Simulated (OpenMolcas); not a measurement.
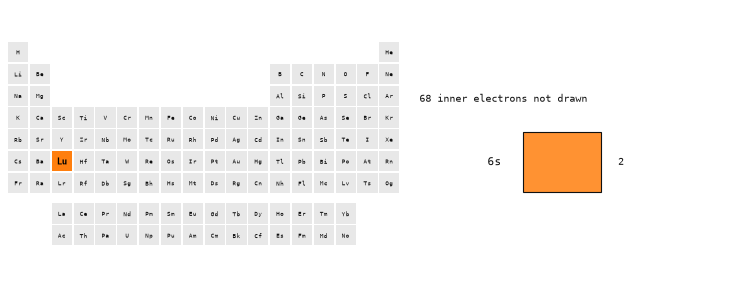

Figure 1. Left, the place of lutetium in the periodic table; right, the outer shells of the leading configuration of the lowest level: a box for each of the 2l + 1 orbitals, shaded by the share of the shell that is filled, with the electron count at the right.

Multiconfigurational calculation, with input and output: Lu⁺

- system: Lu⁺.
- method: state-averaged SS-CASPT2, IPEA shift 0.1, sigma1 shift 0.1 hartree, closed shells 5s 5p correlated, active space 2 electrons in the shells 5d 6s, basis ANO-RCC-VDZP, X2C scalar Hamiltonian, spin-orbit coupling by RASSI with atomic mean-field integrals (OpenMolcas)

Results in brief:

| quantity | value |
| --- | --- |
| outcome | converged |
| lowest level | 6s² ¹S₀ |
| first excited level | 5d 6s ³D₁, 14,979 cm⁻¹ (measured: 11,796) |
| energy of the lowest spin-free term | −14559.51698 hartree |
| energy of the lowest spin-orbit level | −14559.51698 hartree |
| CASPT2 correlation energy | −0.1667 hartree |
| largest spread among components of a term | 14.7 cm⁻¹ |
| lowest reference weight | 0.951 |
| hardware | 1 CPU thread, shared host |
| wall time | 1.8 s |

Notes:

Against measured levels the run misses widely: 5d1 6s1 3D J = 1 comes out at 14,979 cm⁻¹ where 11,796 cm⁻¹ is measured. The run is of multi-state type; this report uses its single-state energies. To bear in mind: single d shell misplaces d against s configurations; spin-free states above about 31,000 cm⁻¹ are left out of the spin-orbit step; only configurations of the active space are included.

Input:
```
&GATEWAY
Coord
1

Lu 0.0 0.0 0.0
Basis=ANO-RCC-VDZP
Group=XYZ
NoMove
AngMom=0.0 0.0 0.0
AMFI
RX2C
&SEWARD
&RASSCF
FileOrb=start.orb
Symmetry=1
Spin=3
nActEl=2 0 0
Inactive=15 19
Ras2=6 0
CIRoot=12 12 1
SDav=15
CIMx=300
Iter=120 100
PrWF=0.3
OrbListing=Nothing
MaxOrb=0
Atom
>>> COPY $Project.JobIph JOB001
&RASSCF
FileOrb=start.orb
Symmetry=1
Spin=1
nActEl=2 0 0
Inactive=15 19
Ras2=6 0
CIRoot=6 6 1
SDav=21
CIMx=300
Iter=120 100
PrWF=0.3
OrbListing=Nothing
MaxOrb=0
Atom
>>> COPY $Project.JobIph JOB002
&RASSI
NrOfJobIphs=2 5 6
1 2 3 4 5
1 2 3 4 5 6
IphNames
JOB001
JOB002
EJob
SpinOrbit
DIPRint=1.0
SOCoupling=1000.0
Subsets=2
MEES
Property=10
'ANGMOM' 1 'ANGMOM' 2 'ANGMOM' 3 'MLTPL  1' 1 'MLTPL  1' 2 'MLTPL  1' 3
'AMFI' 1 'AMFI' 2 'AMFI' 3 'MLTPL  2' 6
SOProperty=3
'ANGMOM' 1 'ANGMOM' 2 'ANGMOM' 3
>>> COPY JOB001 $Project.JobIph
&CASPT2
Multistate=5 1 2 3 4 5
Frozen=14 16
IPEA=0.1
Sig1=0.1
MaxIter=60
WThr=0.0 0.3 0.05
PrWF=0.5
NoMix
>>> COPY JOB002 $Project.JobIph
&CASPT2
Multistate=6 1 2 3 4 5 6
Frozen=14 16
IPEA=0.1
Sig1=0.1
MaxIter=60
WThr=0.0 0.3 0.05
PrWF=0.5
NoMix
```

The file start.orb holds starting orbitals from an earlier step. A driver script formed the levels outside the program, from RASSI's spin-orbit matrix and the CASPT2 energies (for multi-state variants, the effective Hamiltonian), averaged over the components of each term or state. The log and the time are those of the CASPT2 step.

Launched with:
```bash
OMP_NUM_THREADS=1 MOLCAS_MEM=2252 MOLCAS_PROJECT=a pymolcas a.inp > a.log  # once for each step of the input, in one work folder
```

Output (extracts):
```
--- CASPT2 ---
Orbital specifications:
      -----------------------

      Symmetry species                           1   2
                                                ag  au
      Frozen orbitals                           14  16
      Inactive orbitals                          1   3
      Active orbitals                            6   0
      Secondary orbitals                        15  13
      Deleted orbitals                           0   0
      Number of basis functions                 36  32
Type of calculation                        MS-CASPT2
      Fock operator                              state-specific
      IPEA shift                                 0.10
      Real shift                                 0.00
      Imaginary shift                            0.00
      Sigma^1 regularizer                        0.10
      The input orbitals will be transformed to quasi-canonical
Reference energy:      -14559.2932745546
      E2 (Non-variational):      -0.1488221954
      Shift correction:          -0.0000000058
      E2 (Variational):          -0.1488222012
      Total energy:          -14559.4420967558
      Residual norm:              0.0000000371
      Reference weight:           0.96651
      Contributions to the CASPT2 correlation energy
      Active & Virtual Only:         -0.0012332503
      One Inactive Excited:          -0.0298597976
      Two Inactive Excited:          -0.1177291476
Reference energy:      -14559.2932745546
      E2 (Non-variational):      -0.1488221822
      Shift correction:          -0.0000000057
      E2 (Variational):          -0.1488221879
      Total energy:          -14559.4420967425
      Residual norm:              0.0000000370
      Reference weight:           0.96651
      Contributions to the CASPT2 correlation energy
      Active & Virtual Only:         -0.0012332476
      One Inactive Excited:          -0.0298597868
      Two Inactive Excited:          -0.1177291478
::    CASPT2 Root  1     Total energy: -14559.44209676
::    CASPT2 Root  2     Total energy: -14559.44209674
::    CASPT2 Root  3     Total energy: -14559.44209725
::    CASPT2 Root  4     Total energy: -14559.44209656
::    CASPT2 Root  5     Total energy: -14559.44209648
::    MS-CASPT2 Root  1     Total energy: -14559.44209743
::    MS-CASPT2 Root  2     Total energy: -14559.44209708
::    MS-CASPT2 Root  3     Total energy: -14559.44209674
::    MS-CASPT2 Root  4     Total energy: -14559.44209636
::    MS-CASPT2 Root  5     Total energy: -14559.44209618
--- CASPT2 ---
Orbital specifications:
      -----------------------

      Symmetry species                           1   2
                                                ag  au
      Frozen orbitals                           14  16
      Inactive orbitals                          1   3
      Active orbitals                            6   0
      Secondary orbitals                        15  13
      Deleted orbitals                           0   0
      Number of basis functions                 36  32
Type of calculation                        MS-CASPT2
      Fock operator                              state-specific
      IPEA shift                                 0.10
      Real shift                                 0.00
      Imaginary shift                            0.00
      Sigma^1 regularizer                        0.10
      The input orbitals will be transformed to quasi-canonical
Reference energy:      -14559.3503167488
      E2 (Non-variational):      -0.1666450579
      Shift correction:          -0.0000148159
      E2 (Variational):          -0.1666598738
      Total energy:          -14559.5169766226
      Residual norm:              0.0000000722
      Reference weight:           0.95070
      Contributions to the CASPT2 correlation energy
      Active & Virtual Only:         -0.0109389829
      One Inactive Excited:          -0.0307271200
      Two Inactive Excited:          -0.1249789550
Reference energy:      -14559.2682683327
      E2 (Non-variational):      -0.1522895990
      Shift correction:          -0.0001715439
      E2 (Variational):          -0.1524611429
      Total energy:          -14559.4207294756
      Residual norm:              0.0000004188
      Reference weight:           0.95544
      Contributions to the CASPT2 correlation energy
      Active & Virtual Only:         -0.0070237712
      One Inactive Excited:          -0.0287362123
      Two Inactive Excited:          -0.1165296154
::    CASPT2 Root  1     Total energy: -14559.51697662
::    CASPT2 Root  2     Total energy: -14559.42072948
::    CASPT2 Root  3     Total energy: -14559.42073794
::    CASPT2 Root  4     Total energy: -14559.42074019
::    CASPT2 Root  5     Total energy: -14559.42079629
::    CASPT2 Root  6     Total energy: -14559.42078156
::    MS-CASPT2 Root  1     Total energy: -14559.51697865
::    MS-CASPT2 Root  2     Total energy: -14559.42087465
::    MS-CASPT2 Root  3     Total energy: -14559.42083784
::    MS-CASPT2 Root  4     Total energy: -14559.42072897
::    MS-CASPT2 Root  5     Total energy: -14559.42068712
::    MS-CASPT2 Root  6     Total energy: -14559.42065485
```

Spin-orbit levels, grouped by J and assigned:

| Configuration | Level | E (eV) | LS purity (%) | Landé g |
| --- | --- | --- | --- | --- |
| 6s² | ¹S₀ | 0 | 100 | – |
| 5d 6s | ³D₁ | 1.857 | 100 | 0.499 |
| 5d 6s | ³D₂ | 1.949 | 96 | 1.160 |
| 5d 6s | ³D₃ | 2.158 | 100 | 1.334 |
| 5d 6s | ¹D₂ | 2.647 | 96 | 1.007 |

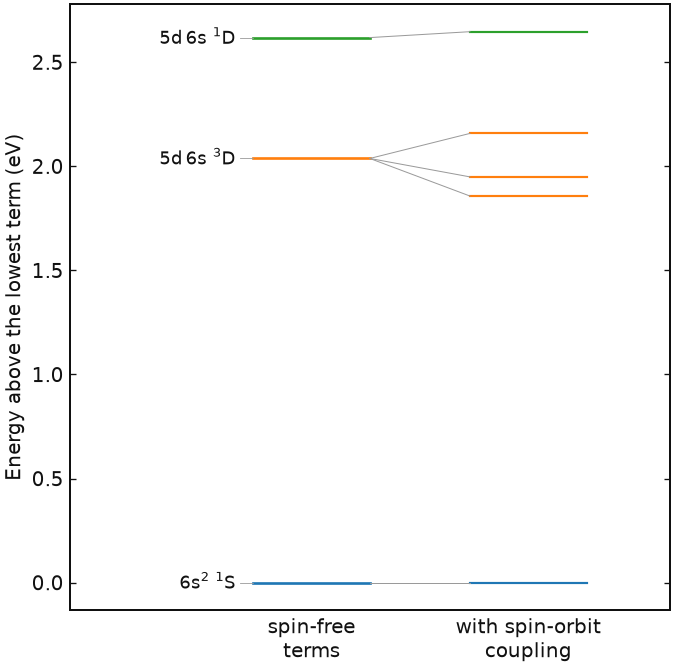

Figure 2. Terms of Lu⁺ without and with spin-orbit coupling; the J values are left off. 6s² ¹S (at 0) gives the one level J = 0; 5d 6s ³D (at 2.04 eV) splits over 0.301 eV into J = 1, 2, 3 from the bottom up (normal); 5d 6s ¹D (at 2.62 eV) gives the one level J = 2. The ground level lies 0 below the lowest term.

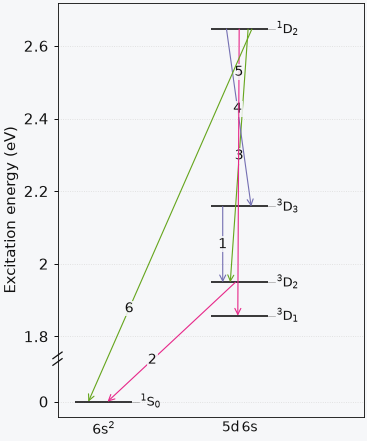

Figure 3. Levels of Lu⁺ with 6 numbered transitions. Rates are at computed energies.

| No. | Upper | Lower | Type | λ (vacuum) | A (s⁻¹) |
| --- | --- | --- | --- | --- | --- |
| 1 | 5d 6s ³D₃ | 5d 6s ³D₂ | M1 | 5.94 µm | 0.083 |
| 2 | 5d 6s ³D₂ | 6s² ¹S₀ | E2 | 636 nm | 0.17 |
| 3 | 5d 6s ¹D₂ | 5d 6s ³D₂ | M1 | 1780 nm | 0.031 |
| 4 | 5d 6s ¹D₂ | 5d 6s ³D₃ | M1 | 2.54 µm | 0.063 |
| 5 | 5d 6s ¹D₂ | 5d 6s ³D₁ | M1 | 1570 nm | 0.26 |
| 6 | 5d 6s ¹D₂ | 6s² ¹S₀ | E2 | 468 nm | 19 |

Line 6 has the largest rate; it falls in the visible region.
